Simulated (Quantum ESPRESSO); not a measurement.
# Atoms in TlS

TlS (space group I4/mcm, No. 140), a = 7.980 Å and c = 6.969 Å. Cell and atoms were relaxed with PBE in Quantum ESPRESSO.

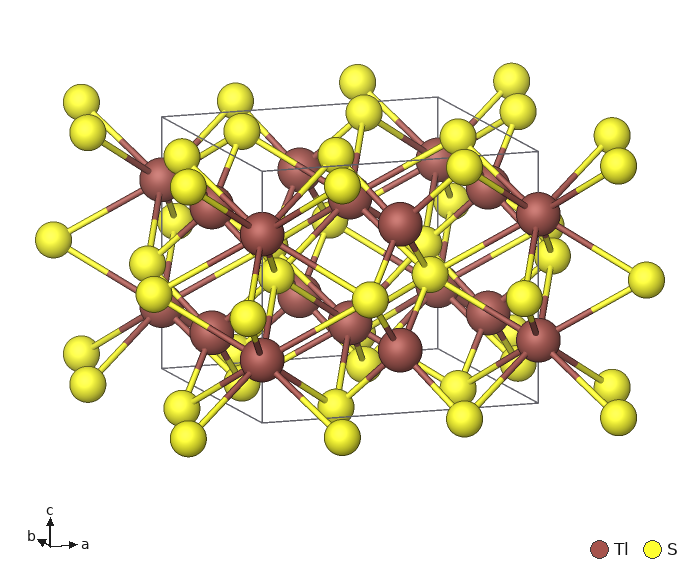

Thin lines mark the conventional cell. Atoms beyond the cell are drawn where they complete the neighbours of those inside.

Of the 8 Tl atoms in the cell, 4 have eight S neighbours, 3.43 Å away, at the corners of a square antiprism. The other 4 have four S neighbours, 2.60 Å away. Each S is bound to six Tl. Taken together, the bonds run through the whole crystal in three dimensions.

With 8 formula units in a cell of 443.7 Å³ the density is 7.08 g/cm³. The run says nothing on whether this crystal structure is the stable one.

Cost of the run (Quantum ESPRESSO's pw.x, cell relaxation, PBE, TlS, 8 atoms, k-mesh 4×4×4, cutoff 884.4 eV): 10 min of wall time on 4 MPI ranks of Intel Xeon Platinum 8375C at 2.90GHz (Ice Lake), shared host.

[This study's Quantum ESPRESSO runs used version 7.5.]
